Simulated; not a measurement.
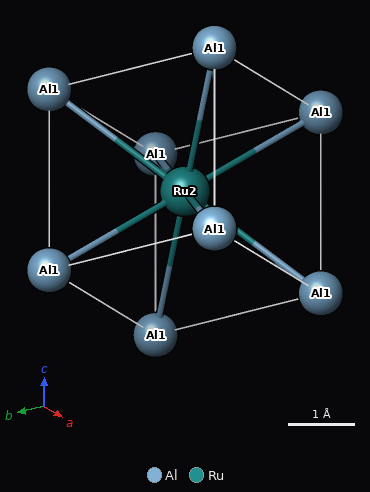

*The structure as given in the input (ball-and-stick view of the cell of the calculation, seen at an oblique angle; atoms are numbered from 1 in the order of the input).*

## Phonon calculation, with input and output: AlRu (part 1 of 2)

AlRu (Pm-3m, 2 atoms in the cell), computed with DFT, r2SCAN, plane waves, PAW, no spin polarisation.

The structure derives from an entry of the Crystallography Open Database. Figures and captions count atoms from 1; the log counts them from 0 in places.

**Log**
```
Engine: dft, x86_64-unknown-linux-gnu
Pseudopotentials: kind: paw
Pseudopotential: Al, paw, valence charge 3, recommended cutoff 500 eV (meta_gga), Al.paw
Pseudopotential: Ru, paw, valence charge 16, recommended cutoff 500 eV (meta_gga), Ru.paw
Functional definition: r2SCAN
  parameter k0 = 0.174
  parameter k1 = 0.065
  parameter a1 = 4.9479
  exchange = r2scan_x(k0 = k0, k1 = k1, a1 = a1)
  correlation = r2scan_c
Crystal: 4 atoms, lattice volume = 53.073 Å³
Basis set: ecut = 500 eV, 1371 PW (Γ), FFT grids on a1, a2, a2+a3, exchange–correlation on 120×160×160 points (125 copies of the dense FFT grid, shifted against one another)
Bands: 22, of which v1, the nominal top of the filled ones, is band 19 counted from 1 (18 counted from 0)
Symmetry: 32 space group operations
k-points: 72 of 864
Non-local potential: Al, projectors of the file, l = 0: 2, l = 1: 2, l = 2: 1
Non-local potential: Ru, projectors of the file, l = 0: 3, l = 1: 2, l = 2: 2, l = 3: 1
PAW form: soft (Blöchl's): semilocal exchange-correlation on the pseudo side does not see the compensation charge
PAW frozen core: Al, regenerated for the run's functional (the file was generated under x = pbe(κ = 0.804, μ = 0.2195149727645171), c = pbe(β = 0.06672455060314922))
PAW frozen core: Ru, regenerated for the run's functional (the file was generated under x = pbe(κ = 0.804, μ = 0.2195149727645171), c = pbe(β = 0.06672455060314922))
PAW one-centre angular grid: Al, 302 points (default); XC on 160 Gauss nodes
PAW one-centre angular grid: Ru, 590 points (default); XC on 160 Gauss nodes
Initial density: handed on by an earlier stage of this run
Initial wavefunctions: those handed on with the density
Functional: x = r2scan, c = r2scan; τ floored in thin density (d = 2e-4 eV/Å³)
SCF iter   1: F=-12865.125420 eV  HF=-12865.125420 eV  |F-HF|=9.09e-12  |Δ(HF+E_count)|=         —  Δρ=1.83e-7  dr2=1.18e-11  dr2_τ=9.74e-13  ethr=1.64e-12  ⟨swp⟩=4.5  Hψ=6085  notcnv=0
preconditioner: auto → Kerker (q_TF=auto, 2.581 Å⁻¹)  [metal: Δε(μ)=0.034 eV  Ē_g=5.459 eV  σ=0.100 eV  W_gap=0.09  n_scr=18 (ndim 8)  ℏωp=23.9 eV  f_vac=0.000  D(μ)=3.35/eV (n_scr^D=38)]
SCF iter   2: F=-12865.125420 eV  HF=-12865.125420 eV  |F-HF|=1.82e-12  |Δ(HF+E_count)|=    0.00e0  Δρ=1.08e-7  dr2=4.18e-12  dr2_τ=1.32e-13  ethr=1.00e-12  ⟨swp⟩=3.0  Hψ=4642  notcnv=0
SCF 1 converged in 2 iterations: F = -12865.125420 eV  dr2 = 4.18e-12
  greatest PAW one-centre occupation: 0.998 electrons in one spin orbital (limit 2), on the Ru atom at site 3 (counted from 0), in its partial waves of l = 1
iter 1 solved again at ethr=1.00e-12 eV; its pass at ethr=3.10e-3 eV (dr2=4.18e-12 eV) is discarded
SCF iter   1: F=-12865.125420 eV  HF=-12865.125420 eV  |F-HF|=3.64e-12  |Δ(HF+E_count)|=         —  Δρ=1.08e-7  dr2=4.18e-12  dr2_τ=1.32e-13  ethr=1.00e-12  ⟨swp⟩=2.4  Hψ=8392  notcnv=0
SCF iter   2: F=-12865.125420 eV  HF=-12865.125420 eV  |F-HF|=0.00e0  |Δ(HF+E_count)|=  7.28e-12  Δρ=7.01e-8  dr2=2.01e-12  dr2_τ=4.77e-14  ethr=1.00e-12  ⟨swp⟩=3.0  Hψ=4069  notcnv=0
SCF 2 converged in 2 iterations: F = -12865.125420 eV  dr2 = 2.01e-12
phonons: the bands overlap, so this run is a metal and interpolates without the dipole-dipole term. If the crystal is really an insulator or semiconductor, its LO-TO splitting is missing
Symmetry: 8 space group operations
k-points: 72 of 864 (time reversal used)
iter 1 solved again at ethr=2.16e-8 eV; its pass at ethr=3.10e-3 eV (dr2=8.23e-6 eV) is discarded
SCF iter   1: F=-12865.125389 eV  HF=-12865.125393 eV  |F-HF|=3.68e-6  |Δ(HF+E_count)|=         —  Δρ=1.02e-4  dr2=7.68e-6  dr2_τ=3.88e-7  ethr=2.16e-8  ⟨swp⟩=2.0  Hψ=8085  notcnv=0
SCF iter   2: F=-12865.125394 eV  HF=-12865.125396 eV  |F-HF|=1.44e-6  |Δ(HF+E_count)|=   2.41e-6  Δρ=6.43e-5  dr2=3.17e-6  dr2_τ=6.82e-8  ethr=2.02e-8  ⟨swp⟩=1.0  Hψ=1872  notcnv=0
SCF iter   3: F=-12865.125395 eV  HF=-12865.125395 eV  |F-HF|=1.39e-8  |Δ(HF+E_count)|=   4.67e-7  Δρ=1.04e-5  dr2=5.37e-8  dr2_τ=2.12e-9  ethr=8.35e-9  ⟨swp⟩=2.0  Hψ=2360  notcnv=0
SCF iter   4: F=-12865.125395 eV  HF=-12865.125395 eV  |F-HF|=9.60e-10  |Δ(HF+E_count)|=   7.38e-9  Δρ=2.59e-6  dr2=1.07e-9  dr2_τ=8.45e-10  ethr=1.41e-10  ⟨swp⟩=2.2  Hψ=2493  notcnv=0
SCF iter   5: F=-12865.125395 eV  HF=-12865.125395 eV  |F-HF|=4.00e-11  |Δ(HF+E_count)|=  9.73e-10  Δρ=1.15e-6  dr2=2.21e-10  dr2_τ=3.82e-11  ethr=2.81e-12  ⟨swp⟩=2.2  Hψ=2807  notcnv=0
SCF iter   6: F=-12865.125395 eV  HF=-12865.125395 eV  |F-HF|=0.00e0  |Δ(HF+E_count)|=  5.28e-11  Δρ=1.23e-7  dr2=5.23e-12  dr2_τ=9.69e-13  ethr=1.00e-12  ⟨swp⟩=4.9  Hψ=7960  notcnv=0
SCF 3 converged in 6 iterations: F = -12865.125395 eV  dr2 = 5.23e-12
Symmetry: 4 space group operations
k-points: 108 of 864 (time reversal used)
iter 1 solved again at ethr=8.12e-8 eV; its pass at ethr=3.10e-3 eV (dr2=3.09e-5 eV) is discarded
SCF iter   1: F=-12865.125377 eV  HF=-12865.125399 eV  |F-HF|=2.16e-5  |Δ(HF+E_count)|=         —  Δρ=1.40e-4  dr2=2.89e-5  dr2_τ=6.68e-7  ethr=8.12e-8  ⟨swp⟩=2.1  Hψ=11719  notcnv=0
preconditioner: auto → Kerker (q_TF=auto, 2.581 Å⁻¹)  [metal: Δε(μ)=0.034 eV  Ē_g=5.459 eV  σ=0.100 eV  W_gap=0.08  n_scr=18 (ndim 8)  ℏωp=23.9 eV  f_vac=0.000  D(μ)=3.35/eV (n_scr^D=38)]
SCF iter   2: F=-12865.125385 eV  HF=-12865.125394 eV  |F-HF|=8.64e-6  |Δ(HF+E_count)|=   5.09e-6  Δρ=8.80e-5  dr2=1.20e-5  dr2_τ=1.67e-7  ethr=7.61e-8  ⟨swp⟩=1.0  Hψ=2808  notcnv=0
SCF iter   3: F=-12865.125393 eV  HF=-12865.125393 eV  |F-HF|=5.45e-8  |Δ(HF+E_count)|=   4.26e-7  Δρ=1.67e-5  dr2=1.36e-7  dr2_τ=5.63e-9  ethr=3.16e-8  ⟨swp⟩=2.0  Hψ=4008  notcnv=0
SCF iter   4: F=-12865.125392 eV  HF=-12865.125392 eV  |F-HF|=3.22e-9  |Δ(HF+E_count)|=   1.05e-6  Δρ=5.48e-6  dr2=4.95e-9  dr2_τ=4.06e-9  ethr=3.59e-10  ⟨swp⟩=2.2  Hψ=3905  notcnv=0
SCF iter   5: F=-12865.125392 eV  HF=-12865.125392 eV  |F-HF|=1.80e-10  |Δ(HF+E_count)|=   3.49e-9  Δρ=2.26e-6  dr2=9.29e-10  dr2_τ=1.74e-10  ethr=1.30e-11  ⟨swp⟩=1.5  Hψ=3066  notcnv=0
SCF iter   6: F=-12865.125392 eV  HF=-12865.125392 eV  |F-HF|=3.64e-12  |Δ(HF+E_count)|=  2.38e-10  Δρ=2.73e-7  dr2=2.52e-11  dr2_τ=5.46e-12  ethr=2.44e-12  ⟨swp⟩=2.2  Hψ=4473  notcnv=0
SCF iter   7: F=-12865.125392 eV  HF=-12865.125392 eV  |F-HF|=1.82e-12  |Δ(HF+E_count)|=  1.82e-12  Δρ=1.00e-7  dr2=5.42e-12  dr2_τ=9.09e-13  ethr=1.00e-12  ⟨swp⟩=5.2  Hψ=10363  notcnv=0
SCF 4 converged in 7 iterations: F = -12865.125392 eV  dr2 = 5.42e-12
iter 1 solved again at ethr=1.30e-8 eV; its pass at ethr=3.10e-3 eV (dr2=4.92e-6 eV) is discarded
SCF iter   1: F=-12865.125386 eV  HF=-12865.125389 eV  |F-HF|=3.06e-6  |Δ(HF+E_count)|=         —  Δρ=1.06e-4  dr2=7.40e-6  dr2_τ=5.90e-7  ethr=1.30e-8  ⟨swp⟩=3.0  Hψ=9877  notcnv=0
SCF iter   2: F=-12865.125387 eV  HF=-12865.125388 eV  |F-HF|=1.26e-6  |Δ(HF+E_count)|=   8.68e-7  Δρ=6.21e-5  dr2=2.77e-6  dr2_τ=9.18e-8  ethr=1.30e-8  ⟨swp⟩=2.3  Hψ=2462  notcnv=0
SCF iter   3: F=-12865.125386 eV  HF=-12865.125386 eV  |F-HF|=2.40e-8  |Δ(HF+E_count)|=   1.74e-6  Δρ=1.14e-5  dr2=7.66e-8  dr2_τ=3.93e-9  ethr=7.30e-9  ⟨swp⟩=2.0  Hψ=2346  notcnv=0
SCF iter   4: F=-12865.125386 eV  HF=-12865.125386 eV  |F-HF|=8.94e-9  |Δ(HF+E_count)|=   1.01e-8  Δρ=4.28e-6  dr2=1.28e-8  dr2_τ=1.24e-9  ethr=2.02e-10  ⟨swp⟩=2.1  Hψ=2349  notcnv=0
SCF iter   5: F=-12865.125386 eV  HF=-12865.125386 eV  |F-HF|=3.18e-8  |Δ(HF+E_count)|=   2.68e-9  Δρ=5.87e-6  dr2=3.53e-8  dr2_τ=3.13e-9  ethr=3.37e-11  ⟨swp⟩=2.2  Hψ=2542  notcnv=0  recentre
SCF iter   6: F=-12865.125386 eV  HF=-12865.125386 eV  |F-HF|=7.64e-11  |Δ(HF+E_count)|=   2.86e-9  Δρ=8.30e-7  dr2=1.32e-10  dr2_τ=2.11e-11  ethr=3.37e-11  ⟨swp⟩=2.2  Hψ=2093  notcnv=0
SCF iter   7: F=-12865.125386 eV  HF=-12865.125386 eV  |F-HF|=0.00e0  |Δ(HF+E_count)|=  9.82e-11  Δρ=1.09e-7  dr2=4.27e-12  dr2_τ=1.51e-12  ethr=1.00e-12  ⟨swp⟩=4.6  Hψ=8627  notcnv=0
SCF 5 converged in 7 iterations: F = -12865.125386 eV  dr2 = 4.27e-12
  greatest PAW one-centre occupation: 0.998 electrons in one spin orbital (limit 2), on the Ru atom at site 1 (counted from 0), in its partial waves of l = 1
iter 1 solved again at ethr=4.04e-8 eV; its pass at ethr=3.10e-3 eV (dr2=1.54e-5 eV) is discarded
SCF iter   1: F=-12865.125368 eV  HF=-12865.125392 eV  |F-HF|=2.39e-5  |Δ(HF+E_count)|=         —  Δρ=1.45e-4  dr2=3.26e-5  dr2_τ=1.13e-6  ethr=4.04e-8  ⟨swp⟩=3.0  Hψ=14082  notcnv=0
eigensolver tolerance schedule calibrated: the retry pair's looser diagonalisation under-reported the residual by θ = 0.53 (0.11/decade); ethr = c·dr2/N_el runs at the constant in force after the calibration composes with the one it found (an armed cap, an earlier calibration), c = 8.5e-2
preconditioner: auto → Kerker (q_TF=auto, 2.581 Å⁻¹)  [metal: Δε(μ)=0.033 eV  Ē_g=5.459 eV  σ=0.100 eV  W_gap=0.08  n_scr=18 (ndim 8)  ℏωp=23.9 eV  f_vac=0.000  D(μ)=3.35/eV (n_scr^D=38)]
SCF iter   2: F=-12865.125378 eV  HF=-12865.125387 eV  |F-HF|=9.37e-6  |Δ(HF+E_count)|=   4.74e-6  Δρ=9.09e-5  dr2=1.31e-5  dr2_τ=1.82e-7  ethr=4.04e-8  ⟨swp⟩=2.3  Hψ=3808  notcnv=0
SCF iter   3: F=-12865.125384 eV  HF=-12865.125384 eV  |F-HF|=9.52e-8  |Δ(HF+E_count)|=   3.45e-6  Δρ=1.80e-5  dr2=2.03e-7  dr2_τ=6.93e-9  ethr=2.93e-8  ⟨swp⟩=2.0  Hψ=4015  notcnv=0
SCF iter   4: F=-12865.125384 eV  HF=-12865.125384 eV  |F-HF|=4.26e-8  |Δ(HF+E_count)|=   4.21e-7  Δρ=9.06e-6  dr2=5.62e-8  dr2_τ=8.15e-9  ethr=4.55e-10  ⟨swp⟩=2.0  Hψ=3613  notcnv=0
SCF iter   5: F=-12865.125384 eV  HF=-12865.125384 eV  |F-HF|=4.16e-8  |Δ(HF+E_count)|=   2.79e-9  Δρ=7.19e-6  dr2=4.77e-8  dr2_τ=4.93e-9  ethr=1.26e-10  ⟨swp⟩=2.2  Hψ=3460  notcnv=0
SCF iter   6: F=-12865.125384 eV  HF=-12865.125384 eV  |F-HF|=2.98e-9  |Δ(HF+E_count)|=   3.16e-9  Δρ=2.73e-6  dr2=4.21e-9  dr2_τ=1.07e-10  ethr=1.07e-10  ⟨swp⟩=1.0  Hψ=2378  notcnv=0
SCF iter   7: F=-12865.125384 eV  HF=-12865.125384 eV  |F-HF|=7.64e-11  |Δ(HF+E_count)|=  8.73e-11  Δρ=5.65e-7  dr2=1.55e-10  dr2_τ=6.24e-12  ethr=9.45e-12  ⟨swp⟩=1.6  Hψ=2655  notcnv=0
SCF iter   8: F=-12865.125384 eV  HF=-12865.125384 eV  |F-HF|=0.00e0  |Δ(HF+E_count)|=  7.28e-12  Δρ=1.25e-7  dr2=6.31e-12  dr2_τ=7.29e-13  ethr=1.00e-12  ⟨swp⟩=1.2  Hψ=2495  notcnv=0
SCF iter   9: F=-12865.125384 eV  HF=-12865.125384 eV  |F-HF|=1.82e-12  |Δ(HF+E_count)|=  1.82e-12  Δρ=4.20e-8  dr2=7.72e-13  dr2_τ=8.85e-14  ethr=1.00e-12  ⟨swp⟩=5.0  Hψ=10270  notcnv=0
SCF 6 converged in 9 iterations: F = -12865.125384 eV  dr2 = 7.72e-13
Basis set: ecut = 500 eV, 1373 PW (Γ), exchange–correlation on 120×120×225 points (125 copies of the dense FFT grid, shifted against one another)
k-points: 63 of 864
SCF iter   1: F=-12865.125420 eV  HF=-12865.125420 eV  |F-HF|=7.28e-12  |Δ(HF+E_count)|=         —  Δρ=2.56e-7  dr2=1.74e-11  dr2_τ=2.34e-12  ethr=1.64e-12  ⟨swp⟩=4.7  Hψ=5328  notcnv=0
preconditioner: auto → Kerker (q_TF=auto, 2.581 Å⁻¹)  [metal: Δε(μ)=0.034 eV  Ē_g=5.461 eV  σ=0.100 eV  W_gap=0.09  n_scr=16 (ndim 8)  ℏωp=23.9 eV  f_vac=0.000  D(μ)=3.35/eV (n_scr^D=38)]
SCF iter   2: F=-12865.125420 eV  HF=-12865.125420 eV  |F-HF|=1.09e-11  |Δ(HF+E_count)|=    0.00e0  Δρ=1.50e-7  dr2=6.15e-12  dr2_τ=4.59e-13  ethr=1.00e-12  ⟨swp⟩=3.1  Hψ=4063  notcnv=0
SCF 7 converged in 2 iterations: F = -12865.125420 eV  dr2 = 6.15e-12
iter 1 solved again at ethr=2.56e-8 eV; its pass at ethr=3.10e-3 eV (dr2=9.74e-6 eV) is discarded
SCF iter   1: F=-12865.125393 eV  HF=-12865.125397 eV  |F-HF|=4.80e-6  |Δ(HF+E_count)|=         —  Δρ=1.13e-4  dr2=9.03e-6  dr2_τ=4.93e-7  ethr=2.56e-8  ⟨swp⟩=2.0  Hψ=12132  notcnv=0
SCF iter   2: F=-12865.125394 eV  HF=-12865.125396 eV  |F-HF|=1.77e-6  |Δ(HF+E_count)|=   1.80e-6  Δρ=6.70e-5  dr2=3.49e-6  dr2_τ=5.96e-8  ethr=2.38e-8  ⟨swp⟩=1.0  Hψ=2809  notcnv=0
SCF iter   3: F=-12865.125394 eV  HF=-12865.125394 eV  |F-HF|=3.19e-8  |Δ(HF+E_count)|=   1.59e-6  Δρ=1.35e-5  dr2=8.93e-8  dr2_τ=2.59e-9  ethr=9.17e-9  ⟨swp⟩=2.0  Hψ=3526  notcnv=0
SCF iter   4: F=-12865.125394 eV  HF=-12865.125394 eV  |F-HF|=1.08e-9  |Δ(HF+E_count)|=   1.96e-8  Δρ=3.38e-6  dr2=1.50e-9  dr2_τ=1.12e-9  ethr=2.35e-10  ⟨swp⟩=2.1  Hψ=3556  notcnv=0
SCF iter   5: F=-12865.125394 eV  HF=-12865.125394 eV  |F-HF|=5.46e-11  |Δ(HF+E_count)|=   1.12e-9  Δρ=1.12e-6  dr2=2.15e-10  dr2_τ=3.28e-11  ethr=3.95e-12  ⟨swp⟩=2.2  Hψ=3890  notcnv=0
SCF iter   6: F=-12865.125394 eV  HF=-12865.125394 eV  |F-HF|=3.64e-12  |Δ(HF+E_count)|=  6.55e-11  Δρ=1.34e-7  dr2=6.76e-12  dr2_τ=1.25e-12  ethr=1.00e-12  ⟨swp⟩=1.0  Hψ=2376  notcnv=0
SCF iter   7: F=-12865.125394 eV  HF=-12865.125394 eV  |F-HF|=1.09e-11  |Δ(HF+E_count)|=  1.82e-12  Δρ=5.38e-8  dr2=1.36e-12  dr2_τ=2.19e-13  ethr=1.00e-12  ⟨swp⟩=5.0  Hψ=10285  notcnv=0
SCF 8 converged in 7 iterations: F = -12865.125394 eV  dr2 = 1.36e-12
k-points: 63 of 864 (time reversal used)
iter 1 solved again at ethr=8.72e-7 eV; its pass at ethr=3.10e-3 eV (dr2=3.31e-4 eV) is discarded
SCF iter   1: F=-12865.125101 eV  HF=-12865.125413 eV  |F-HF|=3.12e-4  |Δ(HF+E_count)|=         —  Δρ=4.01e-4  dr2=3.31e-4  dr2_τ=9.14e-6  ethr=8.72e-7  ⟨swp⟩=1.0  Hψ=6436  notcnv=0
SCF iter   2: F=-12865.125278 eV  HF=-12865.125401 eV  |F-HF|=1.23e-4  |Δ(HF+E_count)|=   1.17e-5  Δρ=3.89e-4  dr2=1.41e-4  dr2_τ=2.44e-5  ethr=8.72e-7  ⟨swp⟩=1.8  Hψ=1749  notcnv=0
SCF iter   3: F=-12865.125380 eV  HF=-12865.125391 eV  |F-HF|=1.16e-5  |Δ(HF+E_count)|=   9.56e-6  Δρ=7.87e-5  dr2=1.41e-5  dr2_τ=1.48e-7  ethr=3.71e-7  ⟨swp⟩=1.1  Hψ=1645  notcnv=0
SCF iter   4: F=-12865.125392 eV  HF=-12865.125392 eV  |F-HF|=5.42e-7  |Δ(HF+E_count)|=   8.29e-7  Δρ=1.71e-5  dr2=6.51e-7  dr2_τ=6.40e-9  ethr=3.71e-8  ⟨swp⟩=2.5  Hψ=2250  notcnv=0
SCF iter   5: F=-12865.125390 eV  HF=-12865.125391 eV  |F-HF|=4.01e-8  |Δ(HF+E_count)|=   1.76e-6  Δρ=7.09e-6  dr2=4.49e-8  dr2_τ=3.93e-9  ethr=1.71e-9  ⟨swp⟩=2.4  Hψ=1987  notcnv=0
SCF iter   6: F=-12865.125391 eV  HF=-12865.125391 eV  |F-HF|=3.75e-9  |Δ(HF+E_count)|=   2.33e-9  Δρ=2.18e-6  dr2=4.72e-9  dr2_τ=1.39e-10  ethr=1.18e-10  ⟨swp⟩=2.1  Hψ=2138  notcnv=0
SCF iter   7: F=-12865.125391 eV  HF=-12865.125391 eV  |F-HF|=2.18e-11  |Δ(HF+E_count)|=  2.64e-10  Δρ=3.72e-7  dr2=4.97e-11  dr2_τ=1.63e-11  ethr=1.24e-11  ⟨swp⟩=1.3  Hψ=1432  notcnv=0
SCF iter   8: F=-12865.125391 eV  HF=-12865.125391 eV  |F-HF|=1.82e-12  |Δ(HF+E_count)|=  1.82e-12  Δρ=1.04e-7  dr2=4.65e-12  dr2_τ=3.91e-13  ethr=1.00e-12  ⟨swp⟩=5.5  Hψ=6598  notcnv=0
SCF 9 converged in 8 iterations: F = -12865.125391 eV  dr2 = 4.65e-12
iter 1 solved again at ethr=1.59e-8 eV; its pass at ethr=3.10e-3 eV (dr2=6.04e-6 eV) is discarded
SCF iter   1: F=-12865.125390 eV  HF=-12865.125395 eV  |F-HF|=4.71e-6  |Δ(HF+E_count)|=         —  Δρ=1.12e-4  dr2=9.68e-6  dr2_τ=5.73e-7  ethr=1.59e-8  ⟨swp⟩=3.0  Hψ=14852  notcnv=0
SCF iter   2: F=-12865.125393 eV  HF=-12865.125395 eV  |F-HF|=1.79e-6  |Δ(HF+E_count)|=   2.03e-7  Δρ=6.82e-5  dr2=3.73e-6  dr2_τ=9.34e-8  ethr=1.59e-8  ⟨swp⟩=2.2  Hψ=3697  notcnv=0
SCF iter   3: F=-12865.125392 eV  HF=-12865.125392 eV  |F-HF|=3.19e-8  |Δ(HF+E_count)|=   2.57e-6  Δρ=1.23e-5  dr2=8.91e-8  dr2_τ=4.16e-9  ethr=9.82e-9  ⟨swp⟩=2.0  Hψ=3579  notcnv=0
SCF iter   4: F=-12865.125392 eV  HF=-12865.125392 eV  |F-HF|=6.99e-8  |Δ(HF+E_count)|=   8.60e-9  Δρ=7.95e-6  dr2=7.74e-8  dr2_τ=5.31e-9  ethr=2.34e-10  ⟨swp⟩=2.0  Hψ=3574  notcnv=0
SCF iter   5: F=-12865.125392 eV  HF=-12865.125392 eV  |F-HF|=4.04e-8  |Δ(HF+E_count)|=   1.61e-9  Δρ=5.97e-6  dr2=4.43e-8  dr2_τ=3.28e-9  ethr=2.04e-10  ⟨swp⟩=2.1  Hψ=2894  notcnv=0
SCF iter   6: F=-12865.125392 eV  HF=-12865.125392 eV  |F-HF|=7.05e-9  |Δ(HF+E_count)|=   1.82e-9  Δρ=2.59e-6  dr2=7.80e-9  dr2_τ=5.38e-11  ethr=1.17e-10  ⟨swp⟩=1.0  Hψ=2376  notcnv=0
SCF iter   7: F=-12865.125392 eV  HF=-12865.125392 eV  |F-HF|=3.47e-10  |Δ(HF+E_count)|=  3.78e-10  Δρ=5.88e-7  dr2=3.85e-10  dr2_τ=4.70e-12  ethr=2.05e-11  ⟨swp⟩=1.0  Hψ=2376  notcnv=0
SCF iter   8: F=-12865.125392 eV  HF=-12865.125392 eV  |F-HF|=0.00e0  |Δ(HF+E_count)|=  1.46e-11  Δρ=8.46e-8  dr2=3.17e-12  dr2_τ=3.68e-13  ethr=1.00e-12  ⟨swp⟩=4.9  Hψ=11836  notcnv=0
SCF 10 converged in 8 iterations: F = -12865.125392 eV  dr2 = 3.17e-12
iter 1 solved again at ethr=7.80e-8 eV; its pass at ethr=3.10e-3 eV (dr2=2.96e-5 eV) is discarded
```

Run time: the run behind this took 91 s of wall time on 2 threads of Intel Xeon Platinum 8488C (Sapphire Rapids), with a peak memory of 0.75 GiB. The command was `dft run input.yaml --threads 2 --pin off --max-ram 5120MiB --backend cpu --events-out ev --progress --plain --runs-dir out`. The host was shared with other jobs. The program was a development build.
